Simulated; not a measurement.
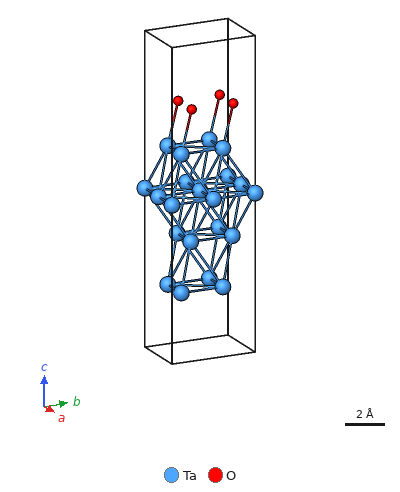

Figure 1. The starting structure (ball-and-stick view of the 2 × 2 repeat of the cell, with the vacuum cut short, seen slightly off an axis). An atom can appear more than once, as a periodic image.

**Geometry relaxation of Ta4O (part 1 of 3)**

The run: geometry relaxation of Ta4O (slab, 5 atoms in the cell). Method and program: DFT PBEsol, scalar-relativistic, plane waves, PAW, no spin polarisation.

The structure derives from an entry of the Crystallography Open Database. The input holds or restrains some coordinates. Forces given for the steps count only the free coordinates. It belongs to a series of runs on one base structure; here: O over the place (0/4, 1/4) of the surface cell, its height relaxed.

What the program printed
```
Engine: dft, x86_64-unknown-linux-gnu
Pseudopotentials: kind: paw
Pseudopotential: Ta, paw, valence charge 13, recommended cutoff 420 eV (normal), Ta.paw
Pseudopotential: O, paw, valence charge 6, recommended cutoff 420 eV (normal), O.paw
Functional definition: PBEsol
  exchange = pbesol_x
  correlation = pbesol_c
Crystal: 5 atoms, lattice volume = 198.049 Å³
Basis set: ecut = 420 eV, 3807 PW (Γ), exchange–correlation on 40×40×360 points (8 copies of the dense FFT grid, shifted against one another)
Bands: 35, of which v1, the nominal top of the filled ones, is band 29 counted from 1 (28 counted from 0)
Symmetry: 1 space group operations
Space group: P1 (ITA 1), of the structure as read, at distance tolerance 5.8e-5 Å
k-points: 74 of 144 (time reversal used)
Non-local potential: Ta, projectors of the file, l = 0: 3, l = 1: 2, l = 2: 2, l = 3: 1
Non-local potential: O, projectors of the file, l = 0: 2, l = 1: 2, l = 2: 1
PAW form: soft (Blöchl's): semilocal exchange-correlation on the pseudo side does not see the compensation charge
PAW frozen core: Ta, regenerated for the run's functional, and the local potential with it (the file was generated under x = pbe(κ = 0.804, μ = 0.2195149727645171), c = pbe(β = 0.06672455060314922))
PAW frozen core: O, regenerated for the run's functional, and the local potential with it (the file was generated under x = pbe(κ = 0.804, μ = 0.2195149727645171), c = pbe(β = 0.06672455060314922))
PAW one-centre angular grid: Ta, 590 points (default); XC on 64 Gauss nodes
PAW one-centre angular grid: O, 110 points (default); XC on 64 Gauss nodes
Initial density: superposition of atomic densities (neutral atoms: chi_scale 0, normalization atom), corrected by the library's trained network
Initial wavefunctions: pseudopotential atomic-orbital guess
Functional: x = pbesol(κ = 0.804, μ = 0.12345679012345678), c = pbesol(β = 0.046)
SCF iter   1: F=—  HF=-39780.553627 eV  |F-HF|=—  |Δ(HF+E_count)|=         —  Δρ=1.45e-2  dr2=5.32e0  ethr=1.77e-3  p=-0.183 e·Å  D=-1.68e-1 V/Å  ΔV_dip=4.39 eV  dr2_dipole=5.36e-1  V_vac-E_F(+/−)=9.63/5.24 eV  ⟨swp⟩=8.8  Hψ=13605  notcnv=0
efield: sawtooth ramp at fractional position 0.9847 (placed from the atoms, in the widest stretch of the axis that holds none; the zero of the levels goes with the place), width 0.0400; the density the first Hamiltonian is built on has a dipole p = -0.183 e·Å; the dipole correction subtracts the counter field D = -1.68e-1 V/Å, which shifts the + side's vacuum level by +4.39 eV against the − side's; the planar-averaged density in the ramp window peaks in size at 3.2e-5 e/Å³
preconditioner: auto → LDOS  [metal: Δε(μ)=0.002 eV  Ē_g=4.354 eV  σ=0.100 eV  W_gap=0.01  n_scr=18 (ndim 8)  ℏωp=13.5 eV  f_vac=0.513  D(μ)=8.05/eV (n_scr^D=76)  β→1.0]
SCF iter   2: F=—  HF=-39780.461074 eV  |F-HF|=—  |Δ(HF+E_count)|=   9.26e-2  Δρ=7.13e-3  dr2=2.10e-1  ethr=1.77e-3  p=-0.174 e·Å  D=-1.59e-1 V/Å  ΔV_dip=4.18 eV  dr2_dipole=5.24e-2  V_vac-E_F(+/−)=8.98/4.80 eV  ⟨swp⟩=2.0  Hψ=3579  notcnv=0  defer=12
SCF iter   3: F=—  HF=-39780.461910 eV  |F-HF|=—  |Δ(HF+E_count)|=   8.36e-4  Δρ=3.30e-3  dr2=5.44e-2  ethr=3.62e-4  p=-0.178 e·Å  D=-1.63e-1 V/Å  ΔV_dip=4.27 eV  dr2_dipole=7.58e-3  V_vac-E_F(+/−)=9.06/4.79 eV  ⟨swp⟩=1.7  Hψ=2929  notcnv=0  defer=23
SCF iter   4: F=—  HF=-39780.460867 eV  |F-HF|=—  |Δ(HF+E_count)|=   1.04e-3  Δρ=6.61e-4  dr2=3.12e-3  ethr=9.38e-5  p=-0.179 e·Å  D=-1.63e-1 V/Å  ΔV_dip=4.28 eV  dr2_dipole=2.05e-4  V_vac-E_F(+/−)=9.04/4.76 eV  ⟨swp⟩=1.4  Hψ=2721  notcnv=0  defer=23
SCF iter   5: F=—  HF=-39780.460844 eV  |F-HF|=—  |Δ(HF+E_count)|=   2.34e-5  Δρ=2.35e-4  dr2=1.64e-4  ethr=5.38e-6  p=-0.179 e·Å  D=-1.64e-1 V/Å  ΔV_dip=4.30 eV  dr2_dipole=3.78e-5  V_vac-E_F(+/−)=9.04/4.74 eV  ⟨swp⟩=2.0  Hψ=3198  notcnv=0  defer=14
SCF iter   6: F=—  HF=-39780.460869 eV  |F-HF|=—  |Δ(HF+E_count)|=   2.56e-5  Δρ=4.81e-5  dr2=2.21e-5  ethr=2.82e-7  p=-0.180 e·Å  D=-1.64e-1 V/Å  ΔV_dip=4.31 eV  dr2_dipole=6.70e-6  V_vac-E_F(+/−)=9.04/4.73 eV  ⟨swp⟩=2.4  Hψ=3423  notcnv=0  defer=14
iter 7 did not close the SCF: its close was put off until two iterations running show no level that it waits for move by more than its bar (scf_convergence_deferred on its scf_iter line)
SCF iter   7: F=-39780.460869 eV  HF=-39780.460872 eV  |F-HF|=2.30e-6  |Δ(HF+E_count)|=   2.35e-6  Δρ=3.23e-5  dr2=3.02e-6  ethr=1.72e-8  p=-0.180 e·Å  D=-1.64e-1 V/Å  ΔV_dip=4.31 eV  dr2_dipole=2.61e-7  V_vac-E_F(+/−)=9.04/4.72 eV  ⟨swp⟩=21.2  Hψ=28058  notcnv=0
SCF iter   8: F=-39780.460872 eV  HF=-39780.460872 eV  |F-HF|=4.21e-8  |Δ(HF+E_count)|=   9.25e-8  Δρ=6.94e-6  dr2=2.82e-7  ethr=5.21e-9  p=-0.180 e·Å  D=-1.65e-1 V/Å  ΔV_dip=4.32 eV  dr2_dipole=4.10e-8  V_vac-E_F(+/−)=9.04/4.72 eV  ⟨swp⟩=11.2  Hψ=23966  notcnv=0
SCF 1 converged in 8 iterations: F = -39780.460872 eV  dr2 = 2.82e-7
  greatest PAW one-centre occupation: 1.000 electrons in one spin orbital (limit 2), on the Ta atom at site 2 (counted from 0), in its partial waves of l = 0
relax step   1: F+E_penalty+E_count = -39780.46087151 eV  Δ(F+E_penalty+E_count) = +0.000e0 eV  max|allowed force component| = 5.352e0 eV/Å  Δτ_max = 0.0000 Å  (8 SCF iters, dr2 threshold 1.00e-5 eV, accepted)
Initial density: handed on by an earlier stage of this run
Initial wavefunctions: those handed on with the density
SCF iter   1: F=—  HF=-39781.705258 eV  |F-HF|=—  |Δ(HF+E_count)|=         —  Δρ=2.28e-2  dr2=4.83e0  ethr=3.10e-3  p=-0.180 e·Å  D=-1.65e-1 V/Å  ΔV_dip=4.32 eV  dr2_dipole=2.16e0  V_vac-E_F(+/−)=9.09/4.77 eV  ⟨swp⟩=3.4  Hψ=5701  notcnv=0  defer=25
efield: sawtooth ramp at fractional position 0.9847 (handed on by an earlier solve), width 0.0400; the density the first Hamiltonian is built on has a dipole p = -0.180 e·Å; the dipole correction subtracts the counter field D = -1.65e-1 V/Å, which shifts the + side's vacuum level by +4.32 eV against the − side's; the planar-averaged density in the ramp window peaks in size at 1.4e-5 e/Å³
preconditioner: auto → LDOS  [metal: Δε(μ)=0.003 eV  Ē_g=4.580 eV  σ=0.100 eV  W_gap=0.02  n_scr=18 (ndim 8)  ℏωp=13.5 eV  f_vac=0.520  D(μ)=7.49/eV (n_scr^D=62)  β→1.0]
SCF iter   2: F=—  HF=-39781.602775 eV  |F-HF|=—  |Δ(HF+E_count)|=   1.02e-1  Δρ=1.36e-2  dr2=1.34e0  ethr=3.10e-3  p=-0.184 e·Å  D=-1.68e-1 V/Å  ΔV_dip=4.41 eV  dr2_dipole=4.56e-1  V_vac-E_F(+/−)=9.11/4.70 eV  ⟨swp⟩=2.0  Hψ=3487  notcnv=0  defer=44
SCF iter   3: F=—  HF=-39781.603625 eV  |F-HF|=—  |Δ(HF+E_count)|=   8.50e-4  Δρ=4.26e-3  dr2=1.11e-1  ethr=2.31e-3  p=-0.180 e·Å  D=-1.64e-1 V/Å  ΔV_dip=4.31 eV  dr2_dipole=3.89e-2  V_vac-E_F(+/−)=9.04/4.73 eV  ⟨swp⟩=1.8  Hψ=2788  notcnv=0  defer=48
SCF iter   4: F=—  HF=-39781.594851 eV  |F-HF|=—  |Δ(HF+E_count)|=   8.77e-3  Δρ=5.89e-4  dr2=4.64e-3  ethr=1.91e-4  p=-0.178 e·Å  D=-1.63e-1 V/Å  ΔV_dip=4.27 eV  dr2_dipole=2.13e-3  V_vac-E_F(+/−)=8.99/4.72 eV  ⟨swp⟩=2.0  Hψ=3622  notcnv=0  defer=49
SCF iter   5: F=—  HF=-39781.594780 eV  |F-HF|=—  |Δ(HF+E_count)|=   7.11e-5  Δρ=2.81e-4  dr2=1.45e-4  ethr=8.00e-6  p=-0.179 e·Å  D=-1.64e-1 V/Å  ΔV_dip=4.29 eV  dr2_dipole=4.58e-6  V_vac-E_F(+/−)=9.01/4.72 eV  ⟨swp⟩=2.0  Hψ=3619  notcnv=0  defer=47
SCF iter   6: F=-39781.594725 eV  HF=-39781.594787 eV  |F-HF|=6.12e-5  |Δ(HF+E_count)|=   6.20e-6  Δρ=4.65e-5  dr2=4.47e-5  ethr=1.72e-7  p=-0.178 e·Å  D=-1.63e-1 V/Å  ΔV_dip=4.28 eV  dr2_dipole=2.32e-5  V_vac-E_F(+/−)=8.99/4.71 eV  ⟨swp⟩=22.2  Hψ=30930  notcnv=0
SCF 2 converged in 6 iterations: F = -39781.594725 eV  dr2 = 4.47e-5
relax step   2: F+E_penalty+E_count = -39781.59472532 eV  Δ(F+E_penalty+E_count) = -1.134e0 eV  max|allowed force component| = 6.187e0 eV/Å  Δτ_max = 0.1950 Å  (6 SCF iters, dr2 threshold 1.00e-4 eV, accepted)
iter 1 solved again at ethr=2.13e-3 eV; its pass at ethr=3.10e-3 eV (dr2=1.23e0 eV) is discarded
SCF iter   1: F=—  HF=-39782.869589 eV  |F-HF|=—  |Δ(HF+E_count)|=         —  Δρ=1.69e-2  dr2=1.32e0  ethr=2.13e-3  p=-0.178 e·Å  D=-1.63e-1 V/Å  ΔV_dip=4.28 eV  dr2_dipole=4.69e-1  V_vac-E_F(+/−)=9.02/4.74 eV  ⟨swp⟩=1.1  Hψ=9027  notcnv=0  defer=45
efield: sawtooth ramp at fractional position 0.9847 (handed on by an earlier solve), width 0.0400; the density the first Hamiltonian is built on has a dipole p = -0.178 e·Å; the dipole correction subtracts the counter field D = -1.63e-1 V/Å, which shifts the + side's vacuum level by +4.28 eV against the − side's; the planar-averaged density in the ramp window peaks in size at 1.3e-5 e/Å³
preconditioner: auto → LDOS  [metal: Δε(μ)=0.001 eV  Ē_g=4.812 eV  σ=0.100 eV  W_gap=0.01  n_scr=18 (ndim 8)  ℏωp=13.5 eV  f_vac=0.528  D(μ)=7.01/eV (n_scr^D=50)  β→1.0]
SCF iter   2: F=—  HF=-39782.806483 eV  |F-HF|=—  |Δ(HF+E_count)|=   6.31e-2  Δρ=6.91e-3  dr2=1.28e-1  ethr=2.13e-3  p=-0.162 e·Å  D=-1.48e-1 V/Å  ΔV_dip=3.89 eV  dr2_dipole=1.55e-2  V_vac-E_F(+/−)=8.60/4.71 eV  ⟨swp⟩=2.3  Hψ=3894  notcnv=0  defer=45
SCF iter   3: F=—  HF=-39782.803154 eV  |F-HF|=—  |Δ(HF+E_count)|=   3.33e-3  Δρ=2.84e-3  dr2=2.92e-2  ethr=2.21e-4  p=-0.169 e·Å  D=-1.55e-1 V/Å  ΔV_dip=4.05 eV  dr2_dipole=4.05e-3  V_vac-E_F(+/−)=8.77/4.71 eV  ⟨swp⟩=2.3  Hψ=4357  notcnv=0  defer=53
SCF iter   4: F=—  HF=-39782.801446 eV  |F-HF|=—  |Δ(HF+E_count)|=   1.71e-3  Δρ=3.62e-4  dr2=1.08e-3  ethr=5.04e-5  p=-0.169 e·Å  D=-1.55e-1 V/Å  ΔV_dip=4.06 eV  dr2_dipole=3.56e-4  V_vac-E_F(+/−)=8.77/4.71 eV  ⟨swp⟩=2.0  Hψ=3455  notcnv=0  defer=55
SCF iter   5: F=—  HF=-39782.801337 eV  |F-HF|=—  |Δ(HF+E_count)|=   1.09e-4  Δρ=3.52e-4  dr2=2.23e-4  ethr=1.87e-6  p=-0.170 e·Å  D=-1.55e-1 V/Å  ΔV_dip=4.06 eV  dr2_dipole=2.61e-6  V_vac-E_F(+/−)=8.78/4.71 eV  ⟨swp⟩=2.2  Hψ=3581  notcnv=0  defer=55
SCF iter   6: F=—  HF=-39782.801315 eV  |F-HF|=—  |Δ(HF+E_count)|=   2.22e-5  Δρ=1.08e-4  dr2=2.11e-5  ethr=1.72e-7  p=-0.169 e·Å  D=-1.55e-1 V/Å  ΔV_dip=4.06 eV  dr2_dipole=2.18e-8  V_vac-E_F(+/−)=8.77/4.71 eV  ⟨swp⟩=22.9  Hψ=30880  notcnv=0
SCF iter   7: F=-39782.801316 eV  HF=-39782.801316 eV  |F-HF|=2.30e-7  |Δ(HF+E_count)|=   2.90e-7  Δρ=1.70e-5  dr2=6.69e-7  ethr=3.64e-8  p=-0.169 e·Å  D=-1.54e-1 V/Å  ΔV_dip=4.05 eV  dr2_dipole=6.95e-9  V_vac-E_F(+/−)=8.76/4.71 eV  ⟨swp⟩=16.7  Hψ=26810  notcnv=0
SCF 3 converged in 7 iterations: F = -39782.801316 eV  dr2 = 6.69e-7
  Residual-converged pass: ⟨swp⟩=1.0  Hψ=2889  notcnv=0  max |occ|·‖R‖ = 7.1e-9 eV (tolerance 1.0e-8 eV)  dr2=6.69e-7  dr2_onsite=1.04e-8  max |Δocc| = 1.6e-10
  greatest PAW one-centre occupation: 1.000 electrons in one spin orbital (limit 2), on the Ta atom at site 3 (counted from 0), in its partial waves of l = 0
relax step   3: F+E_penalty+E_count = -39782.80131584 eV  Δ(F+E_penalty+E_count) = -1.207e0 eV  max|allowed force component| = 5.895e0 eV/Å  Δτ_max = 0.1950 Å  (7 SCF iters, dr2 threshold 1.00e-4 eV, accepted)
iter 1 solved again at ethr=3.55e-4 eV; its pass at ethr=3.10e-3 eV (dr2=2.06e-1 eV) is discarded
```

Cost: the PBEsol relaxation behind this (5 atoms in its input) took 7.3 min of wall time on one thread of Intel Xeon at 2.7 GHz, with a peak memory of 0.69 GiB. The command was `dft run input.yaml --threads 1 --pin off --max-ram 2560MiB --backend cpu --events-out ev --progress --plain --runs-dir out`. The host was shared, so the time is rough. The program was a development build.
